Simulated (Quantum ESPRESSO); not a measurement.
# BaO (Fm-3m): modes at Γ and the response to a field, part 2 of 2

Aim: the zone-centre modes of BaO (Fm-3m).

Quantum ESPRESSO 7.5; DFT LDA, scalar-relativistic, plane waves, PseudoDojo norm-conserving pseudopotentials.

So far. Step 4 (Relaxation): Little changed from the start: no atom moved by 0.005 Å and no cell edge by 0.1 %. Step 5 (Self-consistent run for the response): The cell stands at -0.0070 GPa, close enough for phonons. The relaxed cell has a = 5.442 Å (conventional setting).

The database entry behind the starting cell differs from later determinations by our own check (0.1 to 0.3 % short, probably kX units), so it need not match the best structure at ambient conditions.

## 6. Linear response at Γ

At q = 0 one unit cell holds all displacements; symmetry groups them into irreducible representations that are solved one by one. The response to a field gives ε∞ and the Born charges, which polar modes need.

ph.in

```
phonons
 &inputph
    prefix='x',
    outdir='./tmp',
    fildyn='g.dyn',
    tr2_ph=1.0d-18,
    epsil=.true.,
 /
0.000000000000 0.000000000000 0.000000000000
```

The run is started by

```console
$ OMP_NUM_THREADS=1 mpirun -n 4 ph.x -nk 4 -in ph.in > ph.out
```

The program printed:

```text
[banners, grids, parts of the stress and lines that vanish by symmetry left out]
[banner, memory and clock lines left out]
Program PHONON v.7.5

     ./tmp/x.save/

     IMPORTANT: XC functional enforced from input :
     Exchange-correlation= PW
                           (   1   4   0   0   0   0   0)
     Any further DFT definition will be discarded
     Please, verify this is what you really want

     G-vector sticks info

     Check: negative core charge=   -0.000002
     Reading collected, re-writing distributed wavefunctions in ./tmp/

     Number and degeneracy of irreps per q-point
       N         xq(1)         xq(2)         xq(3)   N irreps
       1   0.000000000   0.000000000   0.000000000       2
        3   3

     Calculation of q =    0.0000000   0.0000000   0.0000000

     phonons

     bravais-lattice index     =            0
     lattice parameter (alat)  =       7.2724  a.u.
     unit-cell volume          =     271.9646 (a.u.)^3
     number of atoms/cell      =            2
     number of atomic types    =            2
     kinetic-energy cut-off    =      72.0000  Ry
     charge density cut-off    =     288.0000  Ry
     convergence threshold     =      1.0E-18
     beta                      =       0.7000
     number of iterations used =            4
     Exchange-correlation= PW
                           (   1   4   0   0   0   0   0)

     celldm(1)=    7.27237  celldm(2)=    0.00000  celldm(3)=    0.00000
     celldm(4)=    0.00000  celldm(5)=    0.00000  celldm(6)=    0.00000

     crystal axes: (cart. coord. in units of alat)
               a(1) = (  0.0000  0.7071  0.7071 )
               a(2) = (  0.7071  0.0000  0.7071 )
               a(3) = (  0.7071  0.7071  0.0000 )

     reciprocal axes: (cart. coord. in units 2 pi/alat)
               b(1) = ( -0.7071  0.7071  0.7071 )
               b(2) = (  0.7071 -0.7071  0.7071 )
               b(3) = (  0.7071  0.7071 -0.7071 )

     Atoms inside the unit cell:

     Cartesian axes

     site n.  atom      mass           positions (alat units)
        1  Ba    137.3270   tau(    1) = (    0.00000    0.00000    0.00000  )
        2  O      15.9990   tau(    2) = (    0.70711    0.70711    0.70711  )

     Computing dynamical matrix for
                    q = (   0.0000000   0.0000000   0.0000000 )

     49 Sym.Ops. (with q -> -q+G )

     G cutoff =  385.8197  (  22371 G-vectors)     FFT grid: ( 40, 40, 40)
     number of k points=    29
                       cart. coord. in units 2pi/alat
        k(    1) = (   0.0000000   0.0000000   0.0000000), wk =   0.0039062
        k(    2) = (   0.0883883   0.0883883  -0.0883883), wk =   0.0312500
        k(    3) = (   0.1767767   0.1767767  -0.1767767), wk =   0.0312500
        [... further k-points left out ...]

     PseudoPot. # 1 for Ba read from file:
     ./pseudo/Ba.upf
     Pseudo is Norm-conserving + core correction, Zval = 10.0
     Using radial grid of 1912 points,  6 beta functions with:
                l(1) =   0
                l(2) =   0
                l(3) =   1
                l(4) =   1
                l(5) =   2
                l(6) =   2

     PseudoPot. # 2 for O  read from file:
     ./pseudo/O.upf
     Pseudo is Norm-conserving + core correction, Zval =  6.0
     Using radial grid of  926 points,  5 beta functions with:
                l(1) =   0
                l(2) =   0
                l(3) =   1
                l(4) =   1
                l(5) =   2

     Mode symmetry, O_h (m-3m)  point group:

     Electric field:
     Dielectric constant
     Born effective charges as d Force / d E

     Atomic displacements:
     There are    2 irreducible representations

     Representation     1      3 modes -  To be done

     Representation     2      3 modes -  To be done

     Alpha used in Ewald sum =   2.8000

     Electric Fields Calculation

      iter #   1   av.it.:   7.2
      thresh= 1.000E-02 alpha_mix =  0.700 |ddv_scf|^2 =  8.717E-08

      iter #   2   av.it.:  12.8
      thresh= 2.952E-05 alpha_mix =  0.700 |ddv_scf|^2 =  5.614E-09

      iter #   3   av.it.:  12.6
      thresh= 7.493E-06 alpha_mix =  0.700 |ddv_scf|^2 =  8.135E-11

      iter #   4   av.it.:  12.7
      thresh= 9.020E-07 alpha_mix =  0.700 |ddv_scf|^2 =  3.227E-12

      iter #   5   av.it.:  12.2
      thresh= 1.796E-07 alpha_mix =  0.700 |ddv_scf|^2 =  9.114E-14

      iter #   6   av.it.:  12.4
      thresh= 3.019E-08 alpha_mix =  0.700 |ddv_scf|^2 =  3.037E-16

      iter #   7   av.it.:  12.8
      thresh= 1.743E-09 alpha_mix =  0.700 |ddv_scf|^2 =  1.539E-17

      iter #   8   av.it.:  12.9
      thresh= 3.923E-10 alpha_mix =  0.700 |ddv_scf|^2 =  1.936E-20

     End of electric fields calculation

          Dielectric constant in cartesian axis

          (       4.337995461       0.000000000       0.000000000 )
          (       0.000000000       4.337995461       0.000000000 )
          (       0.000000000       0.000000000       4.337995461 )

          Effective charges (d Force / dE) in cartesian axis without acoustic sum rule applied (asr)

           atom    1  Ba    Mean Z*:        2.80292
      Ex  (        2.80292        0.00000       -0.00000 )
      Ey  (        0.00000        2.80292       -0.00000 )
      Ez  (       -0.00000        0.00000        2.80292 )
           atom    2  O     Mean Z*:       -2.80406
      Ex  (       -2.80406       -0.00000        0.00000 )
      Ey  (        0.00000       -2.80406        0.00000 )
      Ez  (       -0.00000        0.00000       -2.80406 )

          Effective charges Sum: Mean:       -0.00115
             -0.00115        0.00000       -0.00000
              0.00000       -0.00115        0.00000
             -0.00000       -0.00000       -0.00115

          Effective charges (d Force / dE) in cartesian axis with asr applied:
           atom    1  Ba    Mean Z*:        2.80349
      E*x (        2.80349        0.00000       -0.00000 )
      E*y (        0.00000        2.80349       -0.00000 )
      E*z (       -0.00000       -0.00000        2.80349 )
           atom    2  O     Mean Z*:       -2.80349
      E*x (       -2.80349       -0.00000        0.00000 )
      E*y (       -0.00000       -2.80349        0.00000 )
      E*z (        0.00000        0.00000       -2.80349 )

     Representation #   1 modes #   1   2   3

     Self-consistent Calculation

      iter #   1   av.it.:   7.0
      thresh= 1.000E-02 alpha_mix =  0.700 |ddv_scf|^2 =  6.646E-07

      iter #   2   av.it.:  13.0
      thresh= 8.152E-05 alpha_mix =  0.700 |ddv_scf|^2 =  2.425E-08

      iter #   3   av.it.:  13.1
      thresh= 1.557E-05 alpha_mix =  0.700 |ddv_scf|^2 =  3.234E-10

      iter #   4   av.it.:  12.9
      thresh= 1.798E-06 alpha_mix =  0.700 |ddv_scf|^2 =  7.421E-12

      iter #   5   av.it.:  13.0
      thresh= 2.724E-07 alpha_mix =  0.700 |ddv_scf|^2 =  9.249E-14

      iter #   6   av.it.:  12.7
      thresh= 3.041E-08 alpha_mix =  0.700 |ddv_scf|^2 =  2.641E-16

[...]
End of self-consistent calculation

     Convergence has been achieved

     Representation #   2 modes #   4   5   6

     Self-consistent Calculation

[...]
iter #   2   av.it.:  13.2
      thresh= 4.889E-05 alpha_mix =  0.700 |ddv_scf|^2 =  1.882E-08

      iter #   3   av.it.:  13.2
      thresh= 1.372E-05 alpha_mix =  0.700 |ddv_scf|^2 =  2.282E-10

      iter #   4   av.it.:  13.1
      thresh= 1.511E-06 alpha_mix =  0.700 |ddv_scf|^2 =  2.185E-13

      iter #   5   av.it.:  12.9
      thresh= 4.674E-08 alpha_mix =  0.700 |ddv_scf|^2 =  7.772E-15

      iter #   6   av.it.:  13.5
      thresh= 8.816E-09 alpha_mix =  0.700 |ddv_scf|^2 =  1.010E-16

      iter #   7   av.it.:  13.3
      thresh= 1.005E-09 alpha_mix =  0.700 |ddv_scf|^2 =  2.992E-18

      iter #   8   av.it.:  13.1
      thresh= 1.730E-10 alpha_mix =  0.700 |ddv_scf|^2 =  2.552E-20

     End of self-consistent calculation

     Convergence has been achieved

     Number of q in the star =    1
     List of q in the star:
          1   0.000000000   0.000000000   0.000000000

          Dielectric constant in cartesian axis

          (       4.337995461       0.000000000       0.000000000 )
          (       0.000000000       4.337995461       0.000000000 )
          (       0.000000000       0.000000000       4.337995461 )

          Effective charges (d Force / dE) in cartesian axis without acoustic sum rule applied (asr)

           atom    1  Ba    Mean Z*:        2.80292
      Ex  (        2.80292        0.00000       -0.00000 )
      Ey  (        0.00000        2.80292       -0.00000 )
      Ez  (       -0.00000        0.00000        2.80292 )
           atom    2  O     Mean Z*:       -2.80406
      Ex  (       -2.80406       -0.00000        0.00000 )
      Ey  (        0.00000       -2.80406        0.00000 )
      Ez  (       -0.00000        0.00000       -2.80406 )

          Effective charges Sum: Mean:       -0.00115
             -0.00115        0.00000       -0.00000
              0.00000       -0.00115        0.00000
             -0.00000       -0.00000       -0.00115

          Effective charges (d Force / dE) in cartesian axis with asr applied:
           atom    1  Ba    Mean Z*:        2.80349
      E*x (        2.80349        0.00000       -0.00000 )
      E*y (        0.00000        2.80349       -0.00000 )
      E*z (       -0.00000       -0.00000        2.80349 )
           atom    2  O     Mean Z*:       -2.80349
      E*x (       -2.80349       -0.00000        0.00000 )
      E*y (       -0.00000       -2.80349        0.00000 )
      E*z (        0.00000        0.00000       -2.80349 )

     Diagonalizing the dynamical matrix

     q = (    0.000000000   0.000000000   0.000000000 )

 **************************************************************************
     freq (    1) =      -0.005507 [THz] =      -0.183685 [cm-1]
     freq (    2) =      -0.005507 [THz] =      -0.183685 [cm-1]
     freq (    3) =      -0.005507 [THz] =      -0.183685 [cm-1]
     freq (    4) =       3.024760 [THz] =     100.895120 [cm-1]
     freq (    5) =       3.024760 [THz] =     100.895120 [cm-1]
     freq (    6) =       3.024760 [THz] =     100.895120 [cm-1]
 **************************************************************************

     Mode symmetry, O_h (m-3m)  point group:

     freq (   1-   3) =         -0.2  [cm-1]   --> T_1u G_15  G_4- I
     freq (   4-   6) =        100.9  [cm-1]   --> T_1u G_15  G_4- I
```

The job ended after 70 s (4 MPI ranks of Arm Neoverse V2, shared host; 4.7 min of CPU time).

This step gave:

| Item | Value |
| --- | --- |
| miss of the charge sum rule | 0.001140 e |
| largest acoustic frequency at the zone centre before the sum rule | -0.18 cm⁻¹ |
| highest optical zone-centre mode (no LO-TO term) | 100.9 cm⁻¹ |
| lowest optical zone-centre mode | 100.9 cm⁻¹ |
| mean high-frequency dielectric constant | 4.338 |
| largest Born charge in size (third of the trace) | 2.804 e |

Born charge (rows field, columns displacement), before the sum rule (e), principal values of the symmetric part by kind of site:

| atom | atoms with these values | low | middle | high | mean |
| --- | --- | --- | --- | --- | --- |
| Ba1 | 1 | 2.80 | 2.80 | 2.80 | 2.80 |
| O2 | 1 | -2.80 | -2.80 | -2.80 | -2.80 |

In full for Ba1:

```
2.80 0.00 0.00
0.00 2.80 0.00
0.00 0.00 2.80
```

High-frequency dielectric tensor:

```
4.34 0.00 0.00
0.00 4.34 0.00
0.00 0.00 4.34
```

The acoustic modes at Γ come out as far as 0.2 cm⁻¹ from zero, where they should vanish, a small numerical error; the Born charges miss their sum rule by 0.0011 e, which is good.

## 7. Modes with the sum rule

A rigid shift of the crystal must cost nothing, but grids and finite bases break this; the acoustic sum rule is imposed before the matrix is diagonalised again. With Born charges the intensities follow, and the static dielectric tensor.

dynmat.in

```
 &input
    fildyn='g.dyn',
    asr='simple',
    fileig='dynmat.eig',
    lperm=.true.,
 /
```

The run is started by

```console
$ dynmat.x -in dynmat.in > dynmat.out
```

The program printed:

```text
[banner, memory and clock lines left out]
Program DYNMAT v.7.5

     Reading Dynamical Matrix from file g.dyn
     ...Force constants read
     ...epsilon and Z* read
     A direction for q was not specified:TO-LO splitting will be absent

     Polarizability (A^3 units)
     multiply by 0.473336 for Clausius-Mossotti correction
        10.705123    0.000000    0.000000
         0.000000   10.705123    0.000000
         0.000000    0.000000   10.705123

     IR activities are in (D/A)^2/amu units

# mode   [cm-1]    [THz]      IR
    1     -0.00   -0.0000    0.0000
    2      0.00    0.0000    0.0000
    3      0.00    0.0000    0.0000
    4    100.90    3.0249   12.6542
    5    100.90    3.0249   12.6542
    6    100.90    3.0249   12.6542

Electronic dielectric permittivity tensor (relative, adimensional)
         4.337995    0.000000    0.000000
         0.000000    4.337995    0.000000
         0.000000    0.000000    4.337995

 ... with zone-center polar mode contributions
        70.116463   -0.000000    0.000000
        -0.000000   70.116463    0.000000
         0.000000    0.000000   70.116463
```

It took 0.47 s on 1 thread.

This step gave:

```
mean static dielectric constant : 70.12
```

Unit eigenvectors of the mass-weighted matrix after the sum rule; no LO-TO term. Modes at Γ, with each element's share of the kinetic energy:

| mode | frequency (cm⁻¹) | symmetry | Ba % | O % |
| --- | --- | --- | --- | --- |
| 1 | 0.0 | acoustic | 90 | 10 |
| 2 | 0.0 | acoustic | 90 | 10 |
| 3 | 0.0 | acoustic | 90 | 10 |
| 4 | 100.9 | T1u | 10 | 90 |
| 5 | 100.9 | T1u | 10 | 90 |
| 6 | 100.9 | T1u | 10 | 90 |

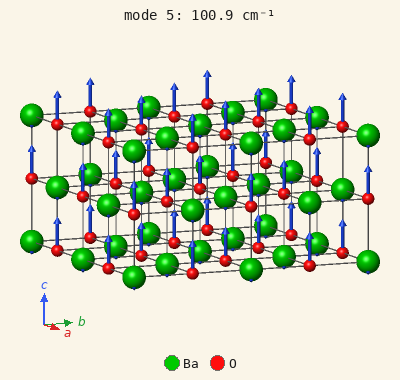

Displacement patterns of mode 5 at Γ; arrows are exaggerated. 2×2×1 conventional cells are drawn. Some periodic images of atoms are drawn too.

Degenerate modes summed, no LO-TO term. Infrared lines, with heights relative to the strongest:

| position (cm⁻¹) | lines merged | label | IR intensity, relative |
| --- | --- | --- | --- |
| 101 | 3 | T1u | 100 |

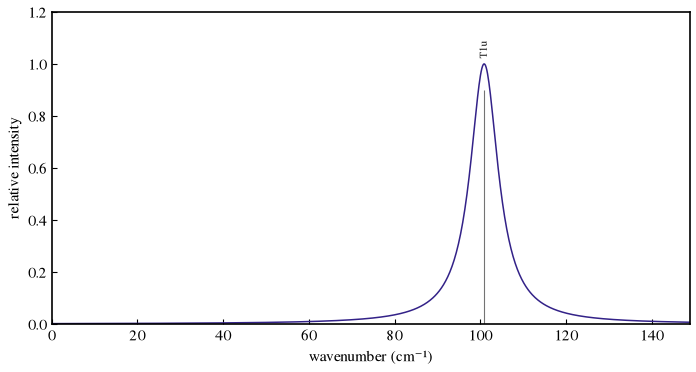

The infrared spectrum, broadened with Lorentzians of width 8 cm⁻¹; bars mark the lines.

Static dielectric tensor (ions relaxed, fixed cell):

```
70.12  0.00  0.00
 0.00 70.12  0.00
 0.00  0.00 70.12
```

The rule moves no optical mode by more than 0.1 cm⁻¹.

## 8. The LO-TO splitting (1 0 0)

A longitudinal polar mode sets up a macroscopic field that stiffens it; the term hangs on the direction from which q goes to zero.

dynmat.in

```
 &input
    fildyn='g.dyn',
    asr='simple',
    fileig='dynmat.eig',
    q(1)=1.0,
    q(2)=0.0,
    q(3)=0.0,
 /
```

The run is started by

```console
$ dynmat.x -in dynmat.in > dynmat.out
```

The program printed:

```text
[banner, memory and clock lines left out]
Program DYNMAT v.7.5

     Reading Dynamical Matrix from file g.dyn
     ...Force constants read
     ...epsilon and Z* read

     Polarizability (A^3 units)
     multiply by 0.473336 for Clausius-Mossotti correction
        10.705123    0.000000    0.000000
         0.000000   10.705123    0.000000
         0.000000    0.000000   10.705123

     IR activities are in (D/A)^2/amu units

# mode   [cm-1]    [THz]      IR
    1     -0.00   -0.0000    0.0000
    2      0.00    0.0000    0.0000
    3      0.00    0.0000    0.0000
    4    100.90    3.0249   12.6542
    5    100.90    3.0249   12.6542
    6    405.66   12.1613   12.6542
```

Elapsed: 0.47 s, on 1 thread.

Numbers from this step:

- highest mode moved by the LO-TO term: 405.7 cm⁻¹

Zone-centre frequencies as printed; negative means imaginary. Modes:

| mode | frequency (cm⁻¹) |
| --- | --- |
| 1 | 0 |
| 2 | 0 |
| 3 | 0 |
| 4 | 100.9 |
| 5 | 100.9 |
| 6 | 405.7 |

The field moves one mode, from 101 to 406 cm⁻¹; the others stay.

## 9. Outcome

```
space group after relaxation                                           : Fm-3m
volume per atom                                                        : 20.2 Å³
gap on the k-mesh                                                      : 1.68 eV
highest optical zone-centre mode (no LO-TO term)                       : 100.9 cm⁻¹
highest mode moved by the LO-TO term                                   : 405.7 cm⁻¹
mean high-frequency dielectric constant                                : 4.34
largest Born charge in size (third of the trace)                       : 2.80 e
mean static dielectric constant                                        : 70.1
imaginary optical modes at the zone centre (no q mesh in this session) : none
```

**Reading.** At the LDA level the optical modes of BaO (Fm-3m) at the zone centre (no LO-TO term) lie at 101 cm⁻¹. Along the directions run, the highest mode that the macroscopic field moves lies at 406 cm⁻¹. Lattice motion raises the mean dielectric constant from 4.338 to 70.12. The Born charge of O is -2.804 e against a formal charge of -2: displacements drive charge along the bonds, a mark of mixed ionic and covalent bonding and of large LO-TO splittings. The Lyddane-Sachs-Teller relation holds: (ωLO/ωTO)² is 16.16 and ε₀/ε∞ is 16.16. Left out of this account: PBE with PseudoDojo NC, since it is gradient-corrected and no frozen-mode check or second program bears its response out. What is said of the levels holds for those shown. These are harmonic frequencies at zero temperature: anharmonic shifts and linewidths and thermal expansion are left out. Spin-orbit coupling is left out, which can matter for the heavy elements here. The relaxation ran at 72 Ry, under the 84 Ry recommended for these files; the stress of so short a basis can leave the cell about one per cent too small. The published file for Ba has no f projectors, which tends to make oxide cells too large.

[Host names and launcher messages were left out of these logs when they were recorded.]

[Logs are printed without paths, hosts, clocks, repeated set-up lines and the standing remarks that a program may print on its own settings, such as how far it seeks lower states.]

[Hosts, paths, dates, database ids (printed as entryN), source tags and the programs' standing remarks are cut or masked in the printed files.]
